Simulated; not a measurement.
## Run report: GdHSe, single-point calculation

- system: GdHSe (3 atoms in the cell)
- method: DFT PBEsol+U, scalar-relativistic, plane waves, PAW, Ueff = 6 eV on Gd f, spin-polarised

The structure derives from a Materials Project entry. Figures and captions count atoms from 1; the log counts them from 0 in places.

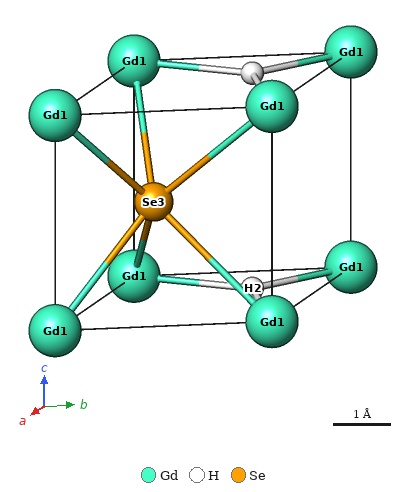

Figure 1. The structure (ball-and-stick view of the cell of the calculation, seen slightly off an axis; atoms are numbered from 1 in the order of the input). An atom can appear more than once, as a periodic image.

Summary

- outcome: converged
- space group (tolerance 0.01 Å): P-6m2 (187)
- electrons treated: 35
- free energy: −14672.1359 eV
- Fermi energy: 12.239 eV
- gap on the k-point mesh: 1.09 eV
- net moment of the cell: 7.00 μB
- integrated absolute moment: 7.18 μB
- pressure: −3.87 GPa
- largest force (length of the vector): under 0.001 eV/Å
- hardware: 8 threads of AMD EPYC (Zen 5), 32 GiB of memory available, shared host
- wall time: 0.86 s (CPU time 4.8 s)
- peak memory: 0.54 GiB

Remarks

The electronic state found may not be the lowest one. DFT+U on an f shell has many self-consistent states, and spin–orbit coupling is left out here.

The input
```yaml
crystal:
  lattice:
    - [3.89942952, 0.0, 0.0]
    - [-1.94971476, 3.37700502, 0.0]
    - [0.0, 0.0, 3.9638172]
  atoms:
    - { symbol: Gd, position: [0.0, 0.0, 0.0], spin: 7.0 }
    - { symbol: H, position: [0.3333333333, 0.6666666667, 0.0] }
    - { symbol: Se, position: [0.6666666667, 0.3333333333, 0.5] }
basis:
  ecutwfc: 420
kpoints:
  mp_grid: { grid: [6, 6, 4] }
hamiltonian:
  xc: pbesol
  hubbard: { sites: [{ species: Gd, l: f, u_eff: 6.0 }] }
scf:
  occupations: { method: gaussian, width: 0.1 }
  lower_state_search: "off"
output:
  forces: true
  stress: true
  eigenvalues: true
  populations: true
  hubbard: { sites: [{ species: Gd, l: f }] }
magnetization:
  spin_polarized: true
```

Launched with:
```bash
dft run input.yaml --threads 8 --pin off --max-ram 14336MiB --backend cpu --events-out ev --progress --plain --runs-dir out
```

What the program printed
```
Gd: projections on atomic orbitals take those of the free atom [Kr 4d10] 4f7 5s2 5p6 5d1 6s2, of charge +0.00 (hamiltonian.pseudopotentials.projection_atoms); the dataset's partial waves leave at most 2.5e-4 of an orbital's norm unspanned inside its sphere
H: projections on atomic orbitals take those of the free atom 1s1, of charge +0.00 (hamiltonian.pseudopotentials.projection_atoms); the dataset's partial waves leave at most 1.2e-11 of an orbital's norm unspanned inside its sphere
Se: projections on atomic orbitals take those of the free atom [Ar] 3d10 4s2 4p4, of charge +0.00 (hamiltonian.pseudopotentials.projection_atoms); the dataset's partial waves leave at most 2.3e-6 of an orbital's norm unspanned inside its sphere
Engine: dft, x86_64-unknown-linux-gnu
Pseudopotentials: kind: paw
Pseudopotential: Gd, paw, valence charge 18, recommended cutoff 420 eV (normal), Gd.paw
Pseudopotential: H, paw, valence charge 1, recommended cutoff 420 eV (normal), H.paw
Pseudopotential: Se, paw, valence charge 16, recommended cutoff 420 eV (normal), Se.paw
Functional definition: PBEsol
  exchange = pbesol_x
  correlation = pbesol_c
Crystal: 3 atoms, lattice volume = 52.197 Å³
Basis set: ecut = 420 eV, 1057 PW (Γ), exchange–correlation on 54×54×54 points (8 copies of the dense FFT grid, shifted against one another)
Bands: 26, of which v1, the nominal top of the filled ones, is band 18 counted from 1 (17 counted from 0)
Symmetry: 12 space group operations
Space group: P-6m2 (ITA 187), of the structure as read, at distance tolerance 3.7e-5 Å
Magnetic group: BNS 187.209 (UNI 1439), of the structure as read, at distance tolerance 3.7e-5 Å
k-points: 21 of 144 (time reversal used)
Non-local potential: Gd, projectors of the file, l = 0: 3, l = 1: 2, l = 2: 2, l = 3: 3
Non-local potential: H, projectors of the file, l = 0: 2, l = 1: 1
Non-local potential: Se, projectors of the file, l = 0: 2, l = 1: 2, l = 2: 3, l = 3: 1
PAW form: soft (Blöchl's): semilocal exchange-correlation on the pseudo side does not see the compensation charge
PAW frozen core: Gd, regenerated for the run's functional, and the local potential with it (the file was generated under x = pbe(κ = 0.804, μ = 0.2195149727645171), c = pbe(β = 0.06672455060314922))
PAW frozen core: Se, regenerated for the run's functional, and the local potential with it (the file was generated under x = pbe(κ = 0.804, μ = 0.2195149727645171), c = pbe(β = 0.06672455060314922))
PAW one-centre angular grid: Gd, 590 points (default); XC on 64 Gauss nodes
PAW one-centre angular grid: H, 110 points (default); XC on 64 Gauss nodes
PAW one-centre angular grid: Se, 590 points (default); XC on 64 Gauss nodes
Initial density: superposition of atomic densities (chi_scale 0.1, normalization cell, long waves kept (reshape's long-wave potential 0.00 eV rms))
Starting moments: Σ|m| = 7 μB on 1 of 3 sites
Initial wavefunctions: pseudopotential atomic-orbital guess
Functional: x = pbesol(κ = 0.804, μ = 0.12345679012345678), c = pbesol(β = 0.046)
SCF iter   1: F=—  HF=-14670.923165 eV  |F-HF|=—  |Δ(HF+E_count)|=         —  Δρ=2.21e-1 (↑2.09e-1 ↓2.21e-1)  dr2=6.44e0  dr2_m=2.13e1  M=7.012 μB ∫|m|=7.453 μB  β_m=1.00  ethr=3.10e-3  ⟨swp⟩=5.1  Hψ=4210  notcnv=0
preconditioner: auto → Kerker (q_TF=auto, 2.552 Å⁻¹)  [metal: Δε(μ)=0.033 eV  Ē_g=12.901 eV  σ=0.100 eV  W_gap=0.19  n_scr=20 (ndim 8)  ℏωp=24.6 eV  f_vac=0.000  D(μ)=0.16/eV (n_scr^D=0)]
spin=Collinear: Kerker preconditioning applied to the charge; magnetization (m = ρ↑ − ρ↓) channel mixes plain (no charge-response kernel on spin).
SCF iter   2: F=—  HF=-14666.353788 eV  |F-HF|=—  |Δ(HF+E_count)|=    4.57e0  Δρ=3.81e-2 (↑3.05e-2 ↓3.81e-2)  dr2=3.11e0  dr2_m=1.58e-1  M=7.000 μB ∫|m|=7.315 μB  β_m=1.00  ethr=3.10e-3  ⟨swp⟩=2.3  Hψ=2338  notcnv=0  defer=100
preconditioner: auto → Resta (q_TF=auto, 2.552 Å⁻¹)  ε∞=4.5  [insulator: Δε(μ)=0.979 eV  Ē_g=13.105 eV  σ=0.100 eV  W_gap=1.00  n_scr=20 (ndim 8)  ℏωp=24.6 eV  f_vac=0.000  D(μ)=0.00/eV (n_scr^D=0)  ε∞_Penn≈4.5]
spin=Collinear: Resta preconditioning applied to the charge; magnetization (m = ρ↑ − ρ↓) channel mixes plain (no charge-response kernel on spin).
SCF iter   3: F=—  HF=-14668.697181 eV  |F-HF|=—  |Δ(HF+E_count)|=    2.34e0  Δρ=9.01e-3 (↑9.01e-3 ↓8.52e-3)  dr2=1.96e-1  dr2_m=1.92e-3  M=7.000 μB ∫|m|=7.224 μB  β_m=1.00  ethr=3.10e-3  ⟨swp⟩=3.1  Hψ=1935  notcnv=0  defer=99
SCF iter   4: F=—  HF=-14670.496734 eV  |F-HF|=—  |Δ(HF+E_count)|=    1.80e0  Δρ=6.57e-3 (↑6.57e-3 ↓6.14e-3)  dr2=5.73e-2  dr2_m=2.62e-4  M=7.000 μB ∫|m|=7.195 μB  β_m=1.00  ethr=5.60e-4  ⟨swp⟩=2.8  Hψ=2507  notcnv=0  defer=78
SCF iter   5: F=—  HF=-14671.348763 eV  |F-HF|=—  |Δ(HF+E_count)|=   8.52e-1  Δρ=3.38e-3 (↑3.38e-3 ↓1.96e-3)  dr2=8.08e-3  dr2_m=9.95e-4  M=7.000 μB ∫|m|=7.190 μB  β_m=0.30  ethr=1.64e-4  ⟨swp⟩=2.8  Hψ=2222  notcnv=0  defer=78
Mixer restart at iter 5: flushing history
spin-set hold released at iteration 5 (site moments contracting): the magnetisation degrees of freedom join the quasi-Newton model from the next iteration; the mixer history was flushed
SCF iter   6: F=—  HF=-14671.739719 eV  |F-HF|=—  |Δ(HF+E_count)|=   3.91e-1  Δρ=2.14e-3 (↑2.14e-3 ↓1.90e-3)  dr2=3.28e-3  dr2_m=8.27e-4  M=7.000 μB ∫|m|=7.188 μB  β_m=0.65  ethr=2.31e-5  ⟨swp⟩=2.1  Hψ=1937  notcnv=0  defer=76
SCF iter   7: F=—  HF=-14672.139836 eV  |F-HF|=—  |Δ(HF+E_count)|=   4.00e-1  Δρ=2.95e-3 (↑2.95e-3 ↓3.51e-4)  dr2=3.12e-3  dr2_m=1.18e-3  M=7.000 μB ∫|m|=7.183 μB  β_m=0.56  ethr=9.36e-6  ⟨swp⟩=2.8  Hψ=2204  notcnv=0  defer=76
SCF iter   8: F=—  HF=-14672.135714 eV  |F-HF|=—  |Δ(HF+E_count)|=   4.12e-3  Δρ=6.85e-4 (↑6.85e-4 ↓5.62e-4)  dr2=5.49e-5  dr2_m=1.76e-4  M=7.000 μB ∫|m|=7.185 μB  β_m=0.74  ethr=8.91e-6  ⟨swp⟩=2.4  Hψ=2041  notcnv=0  defer=72
SCF iter   9: F=—  HF=-14672.135869 eV  |F-HF|=—  |Δ(HF+E_count)|=   1.55e-4  Δρ=2.30e-4 (↑2.30e-4 ↓1.57e-4)  dr2=1.53e-5  dr2_m=1.55e-5  M=7.000 μB ∫|m|=7.185 μB  β_m=0.87  ethr=1.57e-7  ⟨swp⟩=2.0  Hψ=1996  notcnv=0  defer=72
SCF iter  10: F=—  HF=-14672.135881 eV  |F-HF|=—  |Δ(HF+E_count)|=   1.23e-5  Δρ=3.18e-5 (↑3.18e-5 ↓2.82e-5)  dr2=3.13e-6  dr2_m=2.73e-8  M=7.000 μB ∫|m|=7.186 μB  β_m=0.73  ethr=4.36e-8  ⟨swp⟩=2.0  Hψ=1780  notcnv=0  defer=70
SCF iter  11: F=—  HF=-14672.135878 eV  |F-HF|=—  |Δ(HF+E_count)|=   2.85e-6  Δρ=1.37e-5 (↑1.37e-5 ↓1.36e-5)  dr2=5.21e-7  dr2_m=1.01e-8  M=7.000 μB ∫|m|=7.186 μB  β_m=0.86  ethr=8.95e-9  ⟨swp⟩=2.0  Hψ=1759  notcnv=0  defer=70
SCF iter  12: F=-14672.135879 eV  HF=-14672.135879 eV  |F-HF|=1.44e-9  |Δ(HF+E_count)|=   1.68e-7  Δρ=2.17e-6 (↑1.92e-6 ↓2.17e-6)  dr2=1.44e-8  dr2_m=7.29e-11  M=7.000 μB ∫|m|=7.186 μB  ethr=2.86e-10  ⟨swp⟩=9.9  Hψ=5791  notcnv=0
SCF 1 converged in 12 iterations: F = -14672.135879 eV  dr2 = 1.44e-8
  greatest PAW one-centre occupation: 1.000 electrons in one spin orbital (limit 2), on the Se atom at site 2 (counted from 0), in its partial waves of l = 2
```

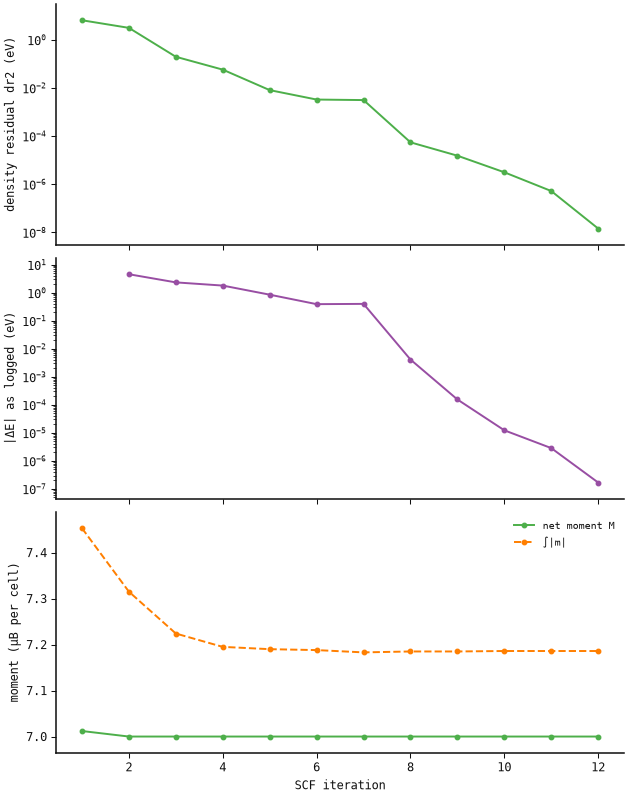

Figure 2. Convergence of the self-consistent field: density residual dr2, size of the energy change and magnetic moment against the SCF iteration. The residual falls at every step. The net moment stays at 7.0 μB per cell.

```
SCF converged after 12 iterations
Magnetization: 7.0000 μB (21.0000 up, 14.0000 down)
Absolute magnetization: 7.1825 μB (∫|ρ↑−ρ↓|, with the PAW one-centre terms)
Spin contamination: 0.0115 ħ² per cell (⟨S²⟩ above its minimum at these occupations)
Per-site moments (μB) at R_I (Å): [(6.851656270758164, 0.9286763811307069), (-0.02038035323509105, 0.9286763811307069), (-0.061540083852230115, 1.2372578767878704)]
Free energy (F): -14672.135879 eV
Harris-Foulkes:  -14672.135879 eV  (|F-HF|=1.44e-9)
Internal energy: -14672.135879 eV  (E = F + TS)
E sigma→0 (E₀):  -14672.135879 eV
Fermi energy:    12.239021 eV
--- Per-component energies (eV) ---
  E_band       = -377.059499
  E_kinetic    = 537.647944
  E_local      = -4233.296034  (includes V_loc(G=0)·N_el)
  E_nonlocal   = -303.625005
  E_hartree    = 1946.841218
  E_xc         = -346.185519
  E_vxc        = -365.146006  (∫ρ·V_xc dr)
  E_hubbard    = 0.102545  (on-site DFT+U / exact-exchange correction)
  E_vhub       = -20.875474  (the Hubbard potential's part of the band-sum identity)
  E_paw        = -8213.082498  (= ΣΔE_a)
  E_vpaw       = 114.557791  (= ΣTr[D̂ρ^β])
  E_aug_tail   = -0.001885  (compensation charges beyond the density's cutoff)
  E_ewald      = -4062.206266
  E_core_change = 1.669621  (= ΣΔE_core)
  E_smearing   = -0.000000  (= −TS)
  E_closure    = -0.000000  (closes the sum)
  Σ components = -14672.135879   (vs F -14672.135879, Δ=0.00e0)
--- Forces (eV/Å), atoms counted from 1 ---
  atom   1  Gd     0.00000000    -0.00000000     0.00000000
  atom   2  H      0.00000000    -0.00000000     0.00000000
  atom   3  Se     0.00000000    -0.00000000     0.00000000
  max |Σ_I F_I| component: 1.09e-16 eV/Å
--- Stress (GPa, compression-positive) ---
       -3.776932      -0.000000      -0.000000
       -0.000000      -3.776932       0.000000
       -0.000000       0.000000      -4.058274
  P = ⅓ Tr σ = -3.8707 GPa (-38.707 kbar)
--- Band table (eV; the first three rows and the last of 42) ---
  k-point 0 ↑: bands = ["-35.4180", "-35.4156", "-35.4156", "-35.3937", "-35.3937", "-33.2495", "-10.5858", "-10.4812", "-10.4812", "-1.4524", "3.9546", "4.0143", "4.0288", "4.0288", "4.0350", "4.0350", "4.0991", "8.0258", "9.9759", "9.9759", "10.1128", "12.7850", "15.2162", "15.2162", "15.3628", "15.3628"]
  k-point 1 ↑: bands = ["-35.4178", "-35.4156", "-35.4156", "-35.3937", "-35.3937", "-33.2462", "-10.6991", "-10.4728", "-10.4728", "-1.0610", "3.9573", "4.0038", "4.0202", "4.0202", "4.0473", "4.0473", "4.0993", "6.5215", "10.2081", "10.2081", "11.1011", "13.5894", "13.5894", "13.8413", "15.9245", "15.9245"]
  k-point 2 ↑: bands = ["-35.4176", "-35.4156", "-35.4156", "-35.3936", "-35.3936", "-33.2430", "-10.8081", "-10.4644", "-10.4644", "-0.6107", "3.9579", "4.0083", "4.0083", "4.0134", "4.0634", "4.0634", "4.0994", "5.4000", "10.4415", "10.4415", "11.6931", "13.0816", "13.0816", "15.1360", "15.1360", "16.5714"]
  k-point 20 ↓: bands = ["-35.4282", "-35.4266", "-35.4264", "-35.4040", "-35.4040", "-30.1456", "-8.5002", "-8.4913", "-8.4711", "-0.5985", "7.7476", "8.3185", "8.8634", "9.4455", "14.8784", "15.1725", "15.2144", "15.2237", "15.2712", "15.2841", "15.2892", "16.3482", "16.4839", "17.5707", "18.2158", "18.9078"]
Occupation matrices written to [file]
--- Löwdin populations: 3 sites ---
  site symbol       q [e]    m [muB]
     0     Gd     17.5560     7.1097
     1      H      1.1764    -0.0320
     2     Se     16.2268    -0.0794
  spilling = 0.001165 (of n_electrons = 35.000000)
--- Occupation matrices: 1 shell (run DFT+U table (all-electron-ortho-atomic); ε = 1.01e-4) ---
  Gd0 f_4F: site group D3h (-6m2)
  Gd0 f_4F up     Tr n = 6.9963  λ = 0.999 0.999 0.999 1.000 1.000 1.000 1.000  [y(3x2-y2) 1.00 A1'(1.00) | 2× xz2 0.50 E'(1.00) | 4× z3 0.25 E''(0.50)]
  Gd0 f_4F dn     Tr n = 0.0306  λ = 0.001 0.002 0.004 0.004 0.005 0.005 0.009  [x(x2-3y2) 1.00 A2'(1.00) | z3 1.00 A2''(1.00) | 2× z(x2-y2) 0.50 E''(1.00) | 2× xz2 0.50 E'(1.00) | y(3x2-y2) 1.00 A1'(1.00)]
  Tr n, λ and their labels are of the run-group-symmetrised matrices; stabiliser: 12 of 24 elements of G0×{1,Θ} (closed), max defect 5.9e-15 at τ = 2.2e-5
```

File populations.tsv
```
# site	symbol	l	j	q_up	q_dn
# orbitals = lowdin
# n_electrons = 35.000000
# spilling = 0.001165
# projection_atom_Gd: [Kr 4d10] 4f7 5s2 5p6 5d1 6s2
# projection_atom_H: 1s1
# projection_atom_Se: [Ar] 3d10 4s2 4p4
0	Gd	0_5S	-	0.987207	0.989770
0	Gd	0_6S	-	0.215193	0.203756
0	Gd	1_5P	-	2.994081	2.990942
0	Gd	2_5D	-	1.138943	1.001507
0	Gd	3_4F	-	6.997439	0.037200
1	H	0_1S	-	0.572207	0.604188
2	Se	0_4S	-	0.840612	0.844733
2	Se	1_4P	-	2.233157	2.308428
2	Se	2_3D	-	4.999936	4.999925
```
